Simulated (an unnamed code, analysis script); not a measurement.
# FeCo: fixed-moment calculation

FeCo (space group Pm3̄m, No. 221), a = 2.857 Å. The total spin moment was held at a series of values (the cell holds 2 atoms), calculated in the unnamed code with the LDA functional (a plane-wave cutoff of 900 eV and 13 × 13 × 13 k-points). The second plot shows the slope dE/dM, which is the magnetic field needed to hold each moment. Energies count from the state without a moment.

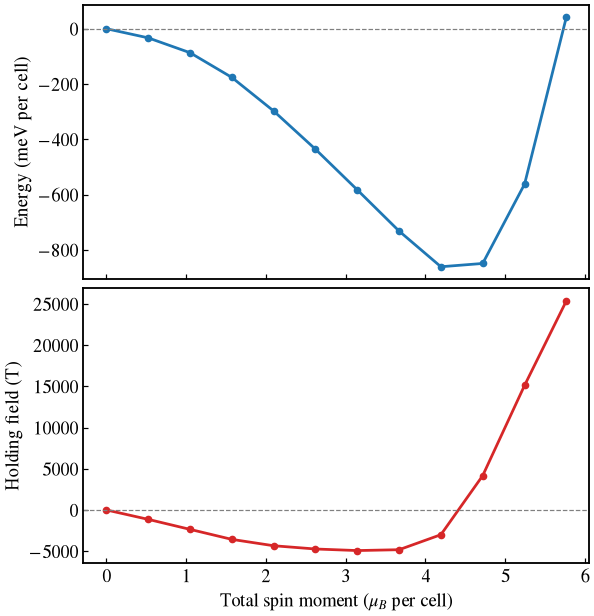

The curve falls from the start: without spin the crystal is unstable towards a moment, as by Stoner's criterion. A run with a free moment settles at 4.44 μB per cell, where the slope vanishes. The lowest point of the curve is 861 meV below the state without spin. Holding 5.77 μB would take about 25000 T, far more than any laboratory magnet gives. Antiferromagnetic orders need runs of their own, so this doesn't tell whether one of them lies lower.

Measured cost of this study's runs, whether or not they are used above (unnamed code, FeCo, 2 atoms, k-mesh 13×13×13, cutoff 900 eV), on shared hosts:

| run | level | hardware | runs | wall time |
| --- | --- | --- | --- | --- |
| SCF, from a saved state | LDA, spin-polarised | 2 threads of Arm Neoverse V1 | 1 | 7.4 s |
| SCF | LDA | 1 thread of Arm Neoverse V1 | 2 | 5.2 to 5.6 s each |
| SCF | LDA, spin-polarised | 1 thread of Arm Neoverse V1 | 15 | 17 to 23 s each |

Each time is that of one step. Some steps read the files of earlier runs, which need not all be listed here.
